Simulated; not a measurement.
**InH₂+ (triplet): correlated methods under varied settings at distance In1–H2 = 5.216 Å**

What do other methods and options give for InH₂+ (triplet) at this geometry, and how long do they take?

The runs use an electronic-structure code, Gaussian basis; the settings change from run to run.

21 further runs of the same task are left out: 15 that didn't finish, 6 set aside as unsound or not needed.

## 1. The geometry

The geometry derives from a PBE0/def2-TZVP stationary point (not a proven minimum). One bond is set to the value named and the two fragments are kept rigid. No spin-orbit coupling is included. Elements past krypton take def2 core potentials.

3 atoms, charge 1, spin multiplicity 3.

Atoms are counted from 1 here; the program's logs count them from 0.

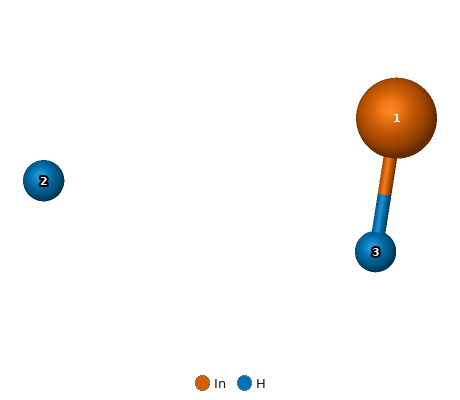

The structure; indium orange, hydrogen blue; atoms are numbered from 1 in the order of the file.

Geometry (Å):

```xyz
3
H2In
In    0.0000   -0.0163   -0.0504
H     0.0000    3.0164    4.1933
H     0.0000   -1.1596    1.5494
```

## 2. CCSD(T) on UHF/def2-SVPD

The input, in.yaml:

```yaml
crystal:
  periodic: [false, false, false]
  atoms:
    - {symbol: In, position_ang: [0.000000, -0.016300, -0.050413]}
    - {symbol: H, position_ang: [0.000000, 3.016432, 4.193311]}
    - {symbol: H, position_ang: [0.000000, -1.159593, 1.549405]}
basis:
  gaussian: {orbitals: def2-SVPD}
total_charge: 1
magnetization: {spin_polarized: true, initial_magnetization: 2}
correlation: {method: ccsd_t, electrons: outside_noble_gas}
scf: {lower_state_search: off}
```

On the command line:

```bash
$ dft run in.yaml --threads 1 --pin off --events-out ev --progress --plain --max-ram 2393MiB
```

The log of the run:

```text
Functional definition: HF
  name "HF"
  cite "Fock, Z. Phys. 61, 126 (1930) doi:10.1007/BF01340294"
  parent pbe
  exchange = exact_x
  correlation = 0
these checks for a lower state are left out or cut short: stability, starts, cluster_reference, orbital_swaps, neighbouring_geometries, increment
584 factors; integrals over basis functions are off by at most 2.8e-4 eV
mean field evaluation 1: about -5169.8899 eV, gradient 5.8e0 eV
mean field evaluation 2: about -5169.8942 eV, gradient 5.8e0 eV
mean field evaluation 4: about -5170.5320 eV, gradient 1.1e0 eV
mean field evaluation 8: about -5170.5641 eV, gradient 9.1e-2 eV
mean field -5170.56467986 eV, -190.0147472501 hartree, gradient 3.0e-6 eV, S^2 2.069601; 0 other end points of the search recorded, 0 dependent functions left out
9 core orbitals not correlated: weight in the atoms' cores, before any rotation towards them, 0.997 or more for the frozen orbitals, at most 0.002 for the correlated occupied ones
reference -5170.56467986 eV, -190.0147472501 hartree; 3, 1 occupied and 36, 38 virtual orbitals, 584 factors
second order -0.64731227 eV of doubles, -0.00000000 eV of singles
cycle   1  -0.84739763 eV  change   -2.0e-1 eV  update   5.4e-2
cycle   2  -1.00661616 eV  change   -1.6e-1 eV  update   3.0e-2
cycle   3  -1.02752147 eV  change   -2.1e-2 eV  update   9.9e-3
cycle   4  -1.03511370 eV  change   -7.6e-3 eV  update   3.5e-3
cycle   5  -1.03330516 eV  change    1.8e-3 eV  update   1.5e-3
cycle   6  -1.03499648 eV  change   -1.7e-3 eV  update   6.1e-4
cycle   7  -1.03470313 eV  change    2.9e-4 eV  update   1.9e-4
cycle   8  -1.03460727 eV  change    9.6e-5 eV  update   3.7e-5
cycle   9  -1.03465154 eV  change   -4.4e-5 eV  update   9.4e-6
cycle  10  -1.03464016 eV  change    1.1e-5 eV  update   2.5e-6
cycle  11  -1.03464078 eV  change   -6.2e-7 eV  update   6.9e-7
perturbative correction -0.00833954 eV, -0.0003064726 hartree
Total energy: -5171.60766018 eV, -190.0530760700 hartree
Checks for a lower state left out: stability, starts, cluster_reference, orbital_swaps, neighbouring_geometries, increment
```

Wall time 0.63 s (1 thread of Arm Neoverse V2, shared host).

From the report: ⟨S²⟩ of the determinant 2.070 (pure triplet: 2.00); correlation -1.0430 eV; T1 0.027; largest double amplitude 0.09.

## 3. CASCI(2,5)/def2-SVP

The input, in.yaml:

```yaml
crystal:
  periodic: [false, false, false]
  atoms:
    - {symbol: In, position_ang: [0.000000, -0.016300, -0.050413]}
    - {symbol: H, position_ang: [0.000000, 3.016432, 4.193311]}
    - {symbol: H, position_ang: [0.000000, -1.159593, 1.549405]}
basis:
  gaussian: {orbitals: def2-SVP}
total_charge: 1
magnetization: {spin_polarized: false, initial_magnetization: 2}
correlation: {active_space: {window: {electrons: 2, orbitals: 5}, fixed_orbitals: true}}
output: {forces: true}
```

Same command.

The log of the run:

```text
Functional definition: HF
  name "HF"
  cite "Fock, Z. Phys. 61, 126 (1930) doi:10.1007/BF01340294"
  parent pbe
  exchange = exact_x
  correlation = 0
442 factors; integrals over basis functions are off by at most 5.5e-4 eV
mean field evaluation 1: about -5169.7677 eV, gradient 5.7e0 eV
mean field evaluation 2: about -5169.7740 eV, gradient 5.7e0 eV
mean field evaluation 4: about -5170.1799 eV, gradient 9.1e-1 eV
mean field evaluation 8: about -5170.2008 eV, gradient 2.5e-1 eV
mean field evaluation 16: about -5170.2177 eV, gradient 8.4e-2 eV
mean field evaluation 32: about -5169.1360 eV, gradient 6.9e0 eV
mean field -5170.21844751 eV, -190.0020234461 hartree, gradient 1.5e-6 eV, S^2 2.000000; 2 other end points of the search recorded, 0 dependent functions left out
reference -5170.21844751 eV, -190.0020234461 hartree; 12, 10 occupied and 24, 26 virtual orbitals, 442 factors
state -5170.21844752 eV, -190.0020234463 hartree
the calculation of the forces begins
Total energy: -5170.21844752 eV, -190.0020234463 hartree
Atom 0 at     0.000000    -0.016300    -0.050413 Å, force    -0.000000     0.095774    -0.129649 eV/Å
Atom 1 at     0.000000     3.016432     4.193311 Å, force    -0.000000    -0.001545    -0.002174 eV/Å
Atom 2 at     0.000000    -1.159593     1.549405 Å, force     0.000000    -0.094229     0.131823 eV/Å
Dipole moment:    -0.000000    -0.090458    -0.030821 e Å
```

Wall time 0.45 s (1 thread of Arm Neoverse V2, shared host).

From the report: 17 determinants; active occupations 1.00, 1.00, 0.00, 0.00, 0.00. With so small a space the active step adds no correlation: the energy is the mean field's.

## 4. MP2 on ROHF/def2-SVPD

Changes to in.yaml since step 3:

```diff
@@ -7,6 +7,7 @@
 basis:
-  gaussian: {orbitals: def2-SVP}
+  gaussian: {orbitals: def2-SVPD}
 total_charge: 1
 magnetization: {spin_polarized: false, initial_magnetization: 2}
-correlation: {active_space: {window: {electrons: 2, orbitals: 5}, fixed_orbitals: true}}
+correlation: {method: mp2, electrons: valence}
+accuracy: high
 output: {forces: true}
```

The command is unchanged.

The log of the run:

```text
Functional definition: HF
  name "HF"
  cite "Fock, Z. Phys. 61, 126 (1930) doi:10.1007/BF01340294"
  parent pbe
  exchange = exact_x
  correlation = 0
1064 factors; integrals over basis functions are off by at most 2.5e-9 eV
mean field evaluation 1: about -5169.7711 eV, gradient 5.7e0 eV
mean field evaluation 2: about -5169.7729 eV, gradient 5.7e0 eV
mean field evaluation 4: about -5170.2024 eV, gradient 8.0e-1 eV
mean field evaluation 8: about -5170.2143 eV, gradient 6.0e-1 eV
mean field evaluation 16: about -5170.2353 eV, gradient 7.9e-4 eV
mean field evaluation 32: about -5170.2010 eV, gradient 6.7e-1 eV
mean field -5170.23529419 eV, -190.0026425500 hartree, gradient 1.7e-8 eV, S^2 2.000000; 2 other end points of the search recorded, 0 dependent functions left out
4 core orbitals not correlated: weight in the atoms' cores, before any rotation towards them, 1.000 or more for the frozen orbitals, at most 0.000 for the correlated occupied ones
reference -5170.23529419 eV, -190.0026425500 hartree; 8, 6 occupied and 36, 38 virtual orbitals, 1064 factors
second order -1.49288312 eV of doubles, -0.14618513 eV of singles
the calculation of the forces begins
Total energy: -5171.87436244 eV, -190.0628771972 hartree
Atom 0 at     0.000000    -0.016300    -0.050413 Å, force     0.000000    -0.823188     1.166511 eV/Å
Atom 1 at     0.000000     3.016432     4.193311 Å, force    -0.000000    -0.004765    -0.007019 eV/Å
Atom 2 at     0.000000    -1.159593     1.549405 Å, force    -0.000000     0.827953    -1.159492 eV/Å
Dipole moment:    -0.000000    -0.003220    -0.118049 e Å
```

It took 2.1 s on 1 thread of Arm Neoverse V2, shared host.

## 5. NEVPT4(SD)(2,5)/def2-mTZVP

The input, in.yaml:

```yaml
crystal:
  periodic: [false, false, false]
  atoms:
    - {symbol: In, position_ang: [0.000000, -0.016300, -0.050413]}
    - {symbol: H, position_ang: [0.000000, 3.016432, 4.193311]}
    - {symbol: H, position_ang: [0.000000, -1.159593, 1.549405]}
basis:
  gaussian: {orbitals: def2-mTZVP, fitting: {mean_field: def2-universal-jkfit}}
total_charge: 1
magnetization: {spin_polarized: false, initial_magnetization: 2}
hamiltonian: {pseudopotentials: {relativity: none}}
correlation: {method: fic_nevpt4_sd, electrons: outside_noble_gas, active_space: {window: {electrons: 2, orbitals: 5}}}
```

Same command.

The log of the run:

```text
Functional definition: HF
  name "HF"
  cite "Fock, Z. Phys. 61, 126 (1930) doi:10.1007/BF01340294"
  parent pbe
  exchange = exact_x
  correlation = 0
254 factors; integrals over basis functions are off by at most 1.5e0 eV
mean field evaluation 1: about -5169.7859 eV, gradient 5.9e0 eV
mean field evaluation 2: about -5170.2211 eV, gradient 2.2e0 eV
mean field evaluation 4: about -5170.2497 eV, gradient 8.6e-1 eV
mean field evaluation 8: about -5170.2754 eV, gradient 2.4e-1 eV
mean field evaluation 16: about -5170.2922 eV, gradient 3.4e-4 eV
mean field -5170.29220119 eV, -190.0047338439 hartree, gradient 1.3e-6 eV, S^2 2.000000; 2 other end points of the search recorded, 0 dependent functions left out
reference -5170.29220119 eV, -190.0047338439 hartree; 12, 10 occupied and 30, 32 virtual orbitals, 254 factors
state -5170.29221467 eV, -190.0047343393 hartree
state -5170.29221467 eV, -190.0047343393 hartree; corrected -5171.52508932 eV, -190.0500416469 hartree
WARN: 3 active orbitals are nearly empty or full. The corrections depend on them more than the energy does, and are more stable in an active space without them
Total energy: -5171.52508932 eV, -190.0500416469 hartree
```

Run time: 2.9 s. Hardware: 1 thread of Arm Neoverse V2, shared host.

From the report: 17 determinants; active occupations 1.00, 1.00, 0.00, 0.00, 0.00. The report marks this result as in doubt.

## 6. BCCD(T) on UHF/def2-SVP

The input, in.yaml:

```yaml
crystal:
  periodic: [false, false, false]
  atoms:
    - {symbol: In, position_ang: [0.000000, -0.016300, -0.050413]}
    - {symbol: H, position_ang: [0.000000, 3.016432, 4.193311]}
    - {symbol: H, position_ang: [0.000000, -1.159593, 1.549405]}
basis:
  gaussian: {orbitals: def2-SVP}
total_charge: 1
magnetization: {spin_polarized: true, initial_magnetization: 2}
correlation: {method: bccd_t, electrons: outside_noble_gas, diis_vectors: 12}
scf: {lower_state_search: light}
```

Launched as before.

The log of the run:

```text
Functional definition: HF
  name "HF"
  cite "Fock, Z. Phys. 61, 126 (1930) doi:10.1007/BF01340294"
  parent pbe
  exchange = exact_x
  correlation = 0
442 factors; integrals over basis functions are off by at most 5.5e-4 eV
mean field evaluation 1: about -5169.8803 eV, gradient 5.8e0 eV
mean field evaluation 2: about -5169.8868 eV, gradient 5.8e0 eV
mean field evaluation 4: about -5170.5154 eV, gradient 1.1e0 eV
mean field evaluation 8: about -5170.5470 eV, gradient 5.8e-3 eV
mean field evaluation 16: about -5170.5099 eV, gradient 1.1e0 eV
mean field evaluation 32: about -5165.9055 eV, gradient 6.6e-4 eV
mean field -5170.54702397 eV, -190.0140984084 hartree, gradient 1.2e-6 eV, S^2 2.069469; 0 other end points of the search recorded, 0 dependent functions left out
9 core orbitals not correlated: weight in the atoms' cores, before any rotation towards them, 0.997 or more for the frozen orbitals, at most 0.002 for the correlated occupied ones
reference -5170.54702397 eV, -190.0140984084 hartree; 3, 1 occupied and 24, 26 virtual orbitals, 442 factors
second order -0.62386468 eV of doubles, -0.00000000 eV of singles
cycle   1  -0.82672137 eV  change   -2.0e-1 eV  update   5.4e-2
cycle   2  -0.98115906 eV  change   -1.5e-1 eV  update   3.0e-2
cycle   3  -0.99473184 eV  change   -1.4e-2 eV  update   1.1e-2
cycle   4  -1.00039042 eV  change   -5.7e-3 eV  update   3.8e-3
cycle   5  -0.99854856 eV  change    1.8e-3 eV  update   1.8e-3
cycle   6  -0.99937301 eV  change   -8.2e-4 eV  update   9.0e-4
cycle   7  -0.99928674 eV  change    8.6e-5 eV  update   2.4e-4
cycle   8  -0.99909830 eV  change    1.9e-4 eV  update   5.2e-5
cycle   9  -0.99916075 eV  change   -6.2e-5 eV  update   1.3e-5
cycle  10  -0.99914164 eV  change    1.9e-5 eV  update   3.8e-6
cycle  11  -0.99914325 eV  change   -1.6e-6 eV  update   7.9e-7
perturbative correction -0.01019703 eV, -0.0003747341 hartree
Total energy: -5171.55636426 eV, -190.0511909796 hartree
```

Run time: 0.57 s. Hardware: 1 thread of Arm Neoverse V2, shared host.

From the report: ⟨S²⟩ of the determinant 2.069 (pure triplet: 2.00); correlation -1.0093 eV; largest double amplitude 0.11.

(Continued in part 2 of 2.)
